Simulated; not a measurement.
# SiC (Moissanite 3C, F-43m): modes against biaxial strain in the (001) plane

Wanted: the shifts of the zone-centre modes of SiC (Moissanite 3C, F-43m) with strain.

Main program and level: unnamed code; DFT LDA, scalar-relativistic, plane waves, PAW; PAW set soft_1.

## (1) Starting point

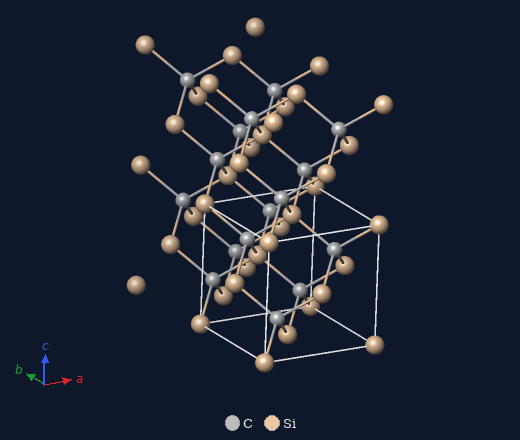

The cell as given, slightly off an axis (carbon light grey, silicon light orange). 1×2×2 cells are drawn. This picture shows the conventional cell, with its axes. Bonds to atoms that aren't drawn are left out. Some periodic images of atoms are drawn too.

## (2) Relaxation

The cell and atoms are relaxed, since residual forces and stress would shift the frequencies.

Contents of input.yaml:

```yaml
crystal:
  lattice:
    - [0.0, 2.179, 2.179]
    - [2.179, 0.0, 2.179]
    - [2.179, 2.179, 0.0]
  atoms:
    - { symbol: C, position: [0.75, 0.75, 0.75] }
    - { symbol: Si, position: [0.0, 0.0, 0.0] }
kpoints:
  mp_grid: { grid: [10, 10, 10] }
hamiltonian:
  xc: lda
  pseudopotentials: { kind: paw, paw: { folder: soft_1 }, xc_functional: pbe }
scf:
  occupations: { method: gaussian, width: 0.02 }
output:
  forces: true
  stress: true
  eigenvalues: true
  write_density: true
  write_potential: true
  elf: true
  volumetric_format: npy
relax:
  adjacent_minimum: "off"
  f_tol: 0.005
  max_steps: 80
  cell: { stress_tol: 0.05 }
```

Command:

```
> dft run input.yaml --threads 4 --pin off --max-ram 10240MiB --backend cpu --events-out ev --progress --plain --runs-dir out
```

Numbers of over 12 decimals in the logs are rounded to 6 here.

Output:

```text
Engine: dft, aarch64-unknown-linux-gnu
Pseudopotentials: kind: paw
Pseudopotential: C, paw, valence charge 4, recommended cutoff 420 eV (normal), soft_1/C.paw
Pseudopotential: Si, paw, valence charge 4, recommended cutoff 420 eV (normal), soft_1/Si.paw
Functional definition: SPW92
  exchange = slater_x
  correlation = pw_c
Crystal: 2 atoms, lattice volume = 20.692 Å³
Basis set: ecut = 420 eV, 411 PW (Γ)
Bands: 8, of which v1, the nominal top of the filled ones, is band 4 counted from 1 (3 counted from 0)
Symmetry: 24 space group operations
Space group: F-43m (ITA 216), of the structure as read, at distance tolerance 2.7e-5 Å
k-points: 47 of 1000 (time reversal used)
Non-local potential: C, projectors of the file, l = 0: 2, l = 1: 2, l = 2: 1
Non-local potential: Si, projectors of the file, l = 0: 2, l = 1: 2, l = 2: 1
PAW form: soft (Blöchl's): semilocal exchange-correlation on the pseudo side does not see the compensation charge
PAW frozen core: C, regenerated for the run's functional, and the local potential with it (the file was generated under x = pbe(κ = 0.804, μ = 0.219515), c = pbe(β = 0.066725))
PAW frozen core: Si, regenerated for the run's functional, and the local potential with it (the file was generated under x = pbe(κ = 0.804, μ = 0.219515), c = pbe(β = 0.066725))
PAW one-centre angular grid: C, 110 points (default); XC on 64 Gauss nodes
PAW one-centre angular grid: Si, 110 points (default); XC on 64 Gauss nodes
Initial density: superposition of atomic densities (chi_scale 0.1, normalization cell, long waves kept (reshape's long-wave potential 0.00 eV rms))
Initial wavefunctions: pseudopotential atomic-orbital guess
Functional: x = slater, c = lda
SCF iter   1: F=—  HF=-853.735336 eV  |F-HF|=—  |Δ(HF+E_count)|=         —  Δρ=1.37e-1  dr2=4.76e0  ethr=3.10e-3  ⟨swp⟩=6.1  Hψ=3207  notcnv=0
preconditioner: auto → none  [insulator: Δε(μ)=3.327 eV  Ē_g=14.658 eV  σ=0.020 eV  W_gap=1.00  n_scr=0 (ndim 8)  ℏωp=23.1 eV  f_vac=0.000  D(μ)=0.00/eV (n_scr^D=0)  ε∞_Penn≈3.5]
SCF iter   2: F=—  HF=-852.310339 eV  |F-HF|=—  |Δ(HF+E_count)|=    1.42e0  Δρ=5.07e-2  dr2=3.54e-1  ethr=3.10e-3  ⟨swp⟩=3.1  Hψ=1305  notcnv=0
SCF iter   3: F=—  HF=-852.207830 eV  |F-HF|=—  |Δ(HF+E_count)|=   1.03e-1  Δρ=1.88e-2  dr2=3.86e-2  ethr=3.10e-3  ⟨swp⟩=2.3  Hψ=795  notcnv=0
SCF iter   4: F=—  HF=-852.199179 eV  |F-HF|=—  |Δ(HF+E_count)|=   8.65e-3  Δρ=1.34e-3  dr2=1.92e-4  ethr=4.82e-4  ⟨swp⟩=2.0  Hψ=561  notcnv=0
SCF iter   5: F=—  HF=-852.199252 eV  |F-HF|=—  |Δ(HF+E_count)|=   7.22e-5  Δρ=1.68e-4  dr2=1.88e-6  ethr=2.41e-6  ⟨swp⟩=2.4  Hψ=557  notcnv=0
SCF iter   6: F=—  HF=-852.199252 eV  |F-HF|=—  |Δ(HF+E_count)|=   2.36e-7  Δρ=3.53e-5  dr2=1.14e-7  ethr=1.25e-9  ⟨swp⟩=10.3  Hψ=2786  notcnv=0
SCF iter   7: F=-852.199252 eV  HF=-852.199252 eV  |F-HF|=4.22e-10  |Δ(HF+E_count)|=   2.86e-8  Δρ=5.35e-6  dr2=2.24e-9  ethr=1.25e-9  ⟨swp⟩=7.0  Hψ=1639  notcnv=0
SCF 1 converged in 7 iterations: F = -852.199252 eV  dr2 = 2.24e-9
  greatest PAW one-centre occupation: 0.639 electrons in one spin orbital (limit 2), on the C atom at site 0 (counted from 0), in its partial waves of l = 0
relax step   1: F+E_penalty+E_count = -852.19925176 eV  Δ(F+E_penalty+E_count) = +0.000e0 eV  max|allowed force component| = 3.701e-16 eV/Å  Δτ_max = 0.0000 Å  P = -4.419 GPa  Ω = 20.692 Å³  (7 SCF iters, dr2 threshold 1.00e-7 eV, accepted)
Crystal: 2 atoms, lattice volume = 20.475 Å³
Initial density: handed on by an earlier stage of this run
Initial wavefunctions: those handed on with the density
iter 1 solved again at ethr=2.35e-5 eV; its pass at ethr=3.10e-3 eV (dr2=1.88e-3 eV) is discarded
SCF iter   1: F=—  HF=-852.204584 eV  |F-HF|=—  |Δ(HF+E_count)|=         —  Δρ=2.69e-3  dr2=1.83e-3  ethr=2.35e-5  ⟨swp⟩=1.2  Hψ=3318  notcnv=0
preconditioner: auto → none  [insulator: Δε(μ)=1.345 eV  Ē_g=14.023 eV  σ=0.020 eV  W_gap=1.00  n_scr=0 (ndim 8)  ℏωp=23.2 eV  f_vac=0.000  D(μ)=0.00/eV (n_scr^D=0)  ε∞_Penn≈3.7]
SCF iter   2: F=—  HF=-852.204006 eV  |F-HF|=—  |Δ(HF+E_count)|=   5.78e-4  Δρ=7.58e-4  dr2=1.01e-4  ethr=2.29e-5  ⟨swp⟩=2.5  Hψ=729  notcnv=0
SCF iter   3: F=—  HF=-852.203972 eV  |F-HF|=—  |Δ(HF+E_count)|=   3.47e-5  Δρ=2.02e-4  dr2=7.12e-6  ethr=1.26e-6  ⟨swp⟩=2.6  Hψ=549  notcnv=0
SCF iter   4: F=-852.203968 eV  HF=-852.203968 eV  |F-HF|=2.13e-8  |Δ(HF+E_count)|=   3.32e-6  Δρ=2.20e-5  dr2=6.05e-8  ethr=2.50e-9  ⟨swp⟩=6.6  Hψ=2238  notcnv=0
SCF 2 converged in 4 iterations: F = -852.203968 eV  dr2 = 6.05e-8
  greatest PAW one-centre occupation: 0.641 electrons in one spin orbital (limit 2), on the C atom at site 0 (counted from 0), in its partial waves of l = 0
relax step   2: F+E_penalty+E_count = -852.20396844 eV  Δ(F+E_penalty+E_count) = -4.717e-3 eV  max|allowed force component| = 7.401e-17 eV/Å  Δτ_max = 0.0000 Å  P = -2.105 GPa  Ω = 20.475 Å³  energy of the carried Pulay correction = +2.774e-4 eV  (4 SCF iters, dr2 threshold 2.00e-7 eV, accepted)
Crystal: 2 atoms, lattice volume = 20.281 Å³
iter 1 solved again at ethr=1.93e-5 eV; its pass at ethr=3.10e-3 eV (dr2=1.55e-3 eV) is discarded
SCF iter   1: F=—  HF=-852.205971 eV  |F-HF|=—  |Δ(HF+E_count)|=         —  Δρ=2.45e-3  dr2=1.51e-3  ethr=1.93e-5  ⟨swp⟩=1.2  Hψ=3285  notcnv=0
preconditioner: auto → none  [insulator: Δε(μ)=1.334 eV  Ē_g=14.110 eV  σ=0.020 eV  W_gap=1.00  n_scr=0 (ndim 8)  ℏωp=23.3 eV  f_vac=0.000  D(μ)=0.00/eV (n_scr^D=0)  ε∞_Penn≈3.7]
SCF iter   2: F=—  HF=-852.205493 eV  |F-HF|=—  |Δ(HF+E_count)|=   4.78e-4  Δρ=6.83e-4  dr2=7.97e-5  ethr=1.88e-5  ⟨swp⟩=2.5  Hψ=729  notcnv=0
SCF iter   3: F=—  HF=-852.205466 eV  |F-HF|=—  |Δ(HF+E_count)|=   2.72e-5  Δρ=1.87e-4  dr2=5.90e-6  ethr=9.96e-7  ⟨swp⟩=2.6  Hψ=548  notcnv=0
SCF iter   4: F=-852.205463 eV  HF=-852.205463 eV  |F-HF|=1.87e-8  |Δ(HF+E_count)|=   2.76e-6  Δρ=2.06e-5  dr2=5.33e-8  ethr=2.50e-9  ⟨swp⟩=6.4  Hψ=2138  notcnv=0
SCF 3 converged in 4 iterations: F = -852.205463 eV  dr2 = 5.33e-8
  greatest PAW one-centre occupation: 0.642 electrons in one spin orbital (limit 2), on the C atom at site 0 (counted from 0), in its partial waves of l = 0
relax step   3: F+E_penalty+E_count = -852.20546310 eV  Δ(F+E_penalty+E_count) = -1.495e-3 eV  max|allowed force component| = 1.203e-16 eV/Å  Δτ_max = 0.0000 Å  P = +0.062 GPa  Ω = 20.281 Å³  energy of the carried Pulay correction = +5.272e-4 eV  (4 SCF iters, dr2 threshold 2.00e-7 eV, accepted)
[...]
relax step   4: F+E_penalty+E_count = -852.20545710 eV  Δ(F+E_penalty+E_count) = +5.994e-6 eV  max|allowed force component| = 9.946e-17 eV/Å  Δτ_max = 0.0000 Å  P = +0.000 GPa  Ω = 20.286 Å³  energy of the carried Pulay correction = +5.201e-4 eV  (3 SCF iters, dr2 threshold 9.49e-9 eV, accepted)
Initial wavefunctions: pseudopotential atomic-orbital guess (no wavefunctions were taken with the density)
iter 1 solved again at ethr=1.23e-7 eV; its pass at ethr=3.10e-3 eV (dr2=9.87e-6 eV) is discarded
SCF iter   1: F=—  HF=-852.204955 eV  |F-HF|=—  |Δ(HF+E_count)|=         —  Δρ=6.28e-5  dr2=1.06e-7  ethr=1.23e-7  ⟨swp⟩=3.1  Hψ=4431  notcnv=0
preconditioner: auto → none  [insulator: Δε(μ)=1.301 eV  Ē_g=14.096 eV  σ=0.020 eV  W_gap=1.00  n_scr=0 (ndim 8)  ℏωp=23.3 eV  f_vac=0.000  D(μ)=0.00/eV (n_scr^D=0)  ε∞_Penn≈3.7]
SCF iter   2: F=—  HF=-852.204955 eV  |F-HF|=—  |Δ(HF+E_count)|=   2.25e-7  Δρ=3.11e-5  dr2=2.49e-8  ethr=1.32e-9  ⟨swp⟩=2.3  Hψ=558  notcnv=0
SCF iter   3: F=—  HF=-852.204955 eV  |F-HF|=—  |Δ(HF+E_count)|=   2.85e-8  Δρ=7.70e-6  dr2=5.09e-9  ethr=3.11e-10  ⟨swp⟩=2.0  Hψ=537  notcnv=0
SCF iter   4: F=-852.204955 eV  HF=-852.204955 eV  |F-HF|=9.09e-13  |Δ(HF+E_count)|=  1.97e-10  Δρ=5.50e-7  dr2=1.79e-11  ethr=1.00e-12  ⟨swp⟩=4.9  Hψ=1814  notcnv=0
SCF 5 converged in 4 iterations: F = -852.204955 eV  dr2 = 1.79e-11
relax step   5: F+E_penalty+E_count = -852.20495544 eV  Δ(F+E_penalty+E_count) = +5.017e-4 eV  max|allowed force component| = 7.170e-17 eV/Å  Δτ_max = 0.0000 Å  P = -0.041 GPa  Ω = 20.286 Å³  stress off target by 4.06e-2 GPa  SCF on the basis re-selected at this cell (its energy is not comparable with the rows above)  (4 SCF iters)
basis re-selected at this cell: Δ(F+E_penalty+E_count) = +5.017e-4 eV, ΔP = -0.041 GPa vs the last step (what re-selecting the basis moved, of the pressure what is left beyond the Pulay correction that the steps carried, after the strain that the cell walked since its last selection, with what the two solves' SCF thresholds leave and, on support functions, any second-order correction that the steps lacked; it is no m [...]
SCF converged after 4 iterations
Free energy (F): -852.204955 eV
Harris-Foulkes:  -852.204955 eV  (|F-HF|=9.09e-13)
Internal energy: -852.204955 eV  (E = F + TS)
E sigma→0 (E₀):  -852.204955 eV
Fermi energy:    10.146731 eV
--- Per-component energies (eV) ---
  E_band       = 28.623212
  E_kinetic    = 134.314714
  E_local      = -95.856424  (includes V_loc(G=0)·N_el)
  E_nonlocal   = 47.391120
  E_hartree    = 31.336274
  E_xc         = -105.209988
  E_vxc        = -109.124426  (∫ρ·V_xc dr)
  E_paw        = -577.657827  (= ΣΔE_a)
  E_vpaw       = -10.774355  (= ΣTr[D̂ρ^β])
  E_aug_tail   = 0.000048  (compensation charges beyond the density's cutoff)
  E_ewald      = -286.670034
  E_core_change = 0.147163  (= ΣΔE_core)
  E_smearing   = -0.000000  (= −TS)
  E_closure    = 0.000000  (closes the sum)
  Σ components = -852.204955   (vs F -852.204955, Δ=0.00e0)
--- Forces (eV/Å), atoms counted from 1 ---
  atom   1  C      0.00000000    -0.00000000    -0.00000000
  atom   2  Si    -0.00000000    -0.00000000     0.00000000
  max |Σ_I F_I| component: 1.25e-16 eV/Å
--- Stress (GPa, compression-positive) ---
       -0.040648       0.000000       0.000000
       -0.000000      -0.040648       0.000000
        0.000000       0.000000      -0.040648
  P = ⅓ Tr σ = -0.0406 GPa (-0.406 kbar)
--- Band table (eV; the first three rows and the last of 47) ---
  k-point 0: bands = ["-5.9834", "9.4964", "9.4964", "9.4964", "15.9893", "16.8289", "16.8289", "16.8289"]
  k-point 1: bands = ["-5.7843", "8.4950", "9.3614", "9.3614", "16.1727", "17.0735", "17.0735", "17.1538"]
  k-point 2: bands = ["-5.1953", "6.3654", "9.0513", "9.0513", "15.8219", "17.4293", "17.4293", "18.3660"]
  k-point 46: bands = ["-0.5599", "2.3083", "4.5896", "4.8244", "14.1450", "17.5559", "19.5945", "20.7197"]
--- Relaxed structure (4 steps of the walk, 4 accepted, 1 SCFs on fresh bases) ---
  F+E_penalty+E_count = -852.20495544 eV   max|allowed force component| = 7.170e-17 eV/Å   (the final SCF, on the basis selected at the relaxed cell)
  cell:  # Å, volume = 20.2862 Å³
    - [0, 2.164662, 2.164662]
    - [2.164662, 0, 2.164662]
    - [2.164662, 2.164662, 0]
  atoms:
    - { symbol: C, position: [0.75, 0.75, 0.75] }
    - { symbol: Si, position: [0, 0, 0] }
```

It took 1.6 s on 4 threads of Arm Neoverse V2, shared host; peak memory 0.28 GiB.

Relaxation path:

| step | energy less that of the first step (eV) | largest force component (eV/Å) | pressure (GPa) | volume (Å³) |
| --- | --- | --- | --- | --- |
| 1 | 0.0000 | 0.0000 | -4.42 | 20.69 |
| 2 | -0.0047 | 0.0000 | -2.11 | 20.47 |
| 3 | -0.0062 | 0.0000 | 0.06 | 20.28 |
| 4 | -0.0062 | 0.0000 | 0.00 | 20.29 |
| 5* | -0.0057 | 0.0000 | -0.04 | 20.29 |

Relaxation steps marked * repeat the geometry before them on a plane-wave basis chosen anew for their cell, so energy and pressure can jump there.

The run keeps the 24 symmetry operations that it works with, so distortions that break them were not tested.

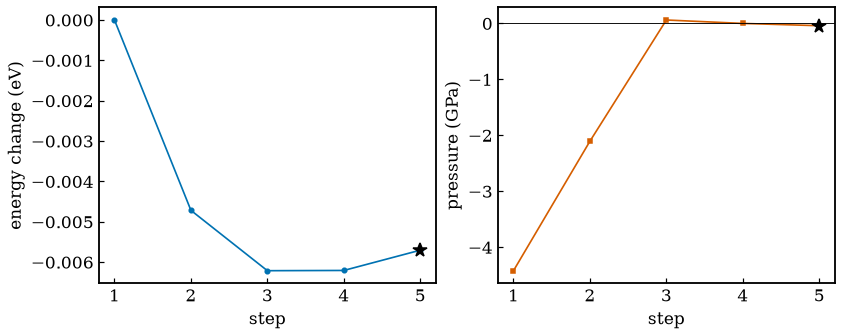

Energy and pressure along the relaxation. Stars mark steps on a basis chosen anew.

| conventional cell, symmetrised | before | after | change |
| --- | --- | --- | --- |
| a (Å) | 4.358 | 4.329 | -0.7 % |
| b (Å) | 4.358 | 4.329 | -0.7 % |
| c (Å) | 4.358 | 4.329 | -0.7 % |
| volume (Å³/atom) | 10.35 | 10.14 | -2.0 % |

Final coordinates:

```xyz
2
Lattice="0.0000 2.1647 2.1647 2.1647 0.0000 2.1647 2.1647 2.1647 0.0000" Properties=species:S:1:pos:R:3 pbc="T T T"
C     3.2470    3.2470    3.2470
Si    0.0000    0.0000    0.0000
```

Numbers from this step:

* pressure: -0.04065 GPa
* gap on the k-mesh: 1.301 eV
* volume per atom: 10.14 Å³

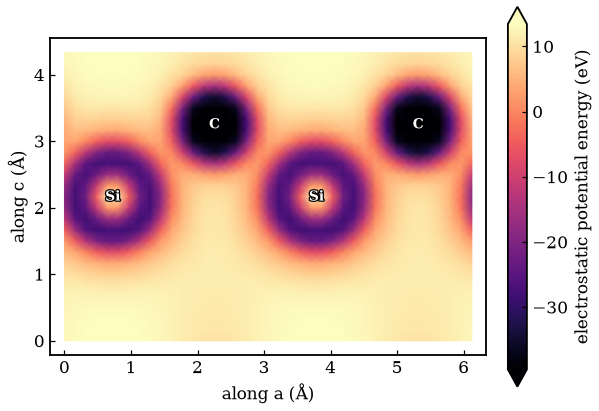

Electrostatic potential energy in the ac plane of a cell with a along [110], b along [-110] and c along [001] of the cube at fractional y = 0.500, with atoms of C and Si within 0.2 Å of it. With pseudopotentials it is smooth inside the atoms' cores, unlike the true potential. The map starts off the cell's origin, so that atoms lie inside it.

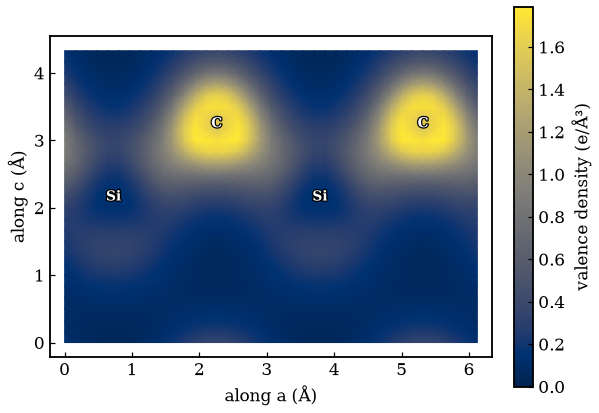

Valence density in the ac plane of a cell with a along [110], b along [-110] and c along [001] of the cube at fractional y = 0.500, with atoms of C and Si within 0.2 Å of it. It is the smooth field of the valence electrons, not physical close to the nuclei. The map starts off the cell's origin, so that atoms lie inside it.

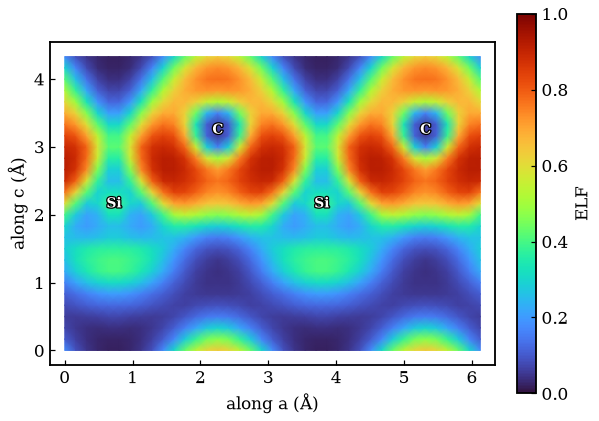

ELF in the ac plane of a cell with a along [110], b along [-110] and c along [001] of the cube at fractional y = 0.500, with atoms of C and Si within 0.2 Å of it. It is the smooth field of the valence electrons, not physical close to the nuclei. The map starts off the cell's origin, so that atoms lie inside it.

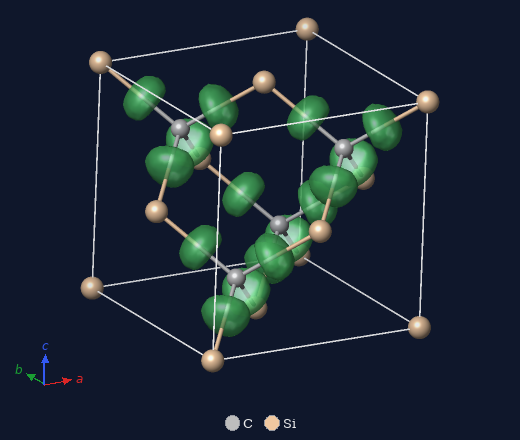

Surface of ELF = 0.84. Bonds to atoms that aren't drawn are left out.

In this step the volume went from 10.35 to 10.14 Å³/atom.

## (3) Tight relaxation

Phonons need small forces and stress, so the relaxation is finished with tight tolerances on 12×12×12 k points.

Contents of input.yaml:

```yaml
crystal:
  lattice:
    - [0.0, 2.1646624425, 2.1646624425]
    - [2.1646624425, 0.0, 2.1646624425]
    - [2.1646624425, 2.1646624425, 0.0]
  atoms:
    - { symbol: C, position: [0.75, 0.75, 0.75] }
    - { symbol: Si, position: [0.0, 0.0, 0.0] }
kpoints:
  mp_grid: { grid: [12, 12, 12] }
hamiltonian:
  xc: lda
  pseudopotentials: { kind: paw, paw: { folder: soft_1 }, xc_functional: pbe }
scf:
  occupations: { method: fixed }
output:
  forces: true
  stress: true
  eigenvalues: true
relax:
  adjacent_minimum: "off"
  f_tol: 0.001
  max_steps: 60
  cell: { stress_tol: 0.01 }
```

Output:

```text
[...]
Crystal: 2 atoms, lattice volume = 20.286 Å³
Basis set: ecut = 420 eV, 411 PW (Γ)
Bands: 8, of which v1, the nominal top of the filled ones, is band 4 counted from 1 (3 counted from 0)
Symmetry: 24 space group operations
[...]
k-points: 72 of 1728 (time reversal used)
[...]
0.000000       0.000000      -0.000044
  P = ⅓ Tr σ = -0.0000 GPa (-0.000 kbar)
--- Band table (eV; the first three rows and the last of 72) ---
[...]
--- Relaxed structure (3 steps of the walk, 3 accepted, 1 SCFs on fresh bases) ---
[...]
cell:  # Å, volume = 20.2826 Å³
    - [0, 2.164534, 2.164534]
    - [2.164534, 0, 2.164534]
    - [2.164534, 2.164534, 0]
  atoms:
    - { symbol: C, position: [0.75, 0.75, 0.75] }
    - { symbol: Si, position: [0, 0, 0] }
[key lines of the parts left out:]
SCF converged after 4 iterations
Free energy (F): -852.205128 eV
Fermi energy:    9.498478 eV
```

The job ended after 1.6 s (4 threads; peak memory 0.28 GiB; 5.3 s of CPU time).

Little changed from the start: no atom moved by 0.005 Å and no cell edge by 0.1 %.

This step gave:

| Item | Value |
| --- | --- |
| pressure | -4.44e-5 GPa |

The forces vanish by symmetry and the pressure is 0.000 GPa, within the tolerances set. The cell now holds 10.14 Å³/atom.

(Part 1 of 3 ends here.)

[Logs are printed without paths, hosts, clocks, repeated set-up lines and the standing remarks that a program may print on its own settings, such as how far it seeks lower states.]

[Hosts, paths, dates, database ids (printed as entryN), source tags and the programs' standing remarks are cut or masked in the printed files.]
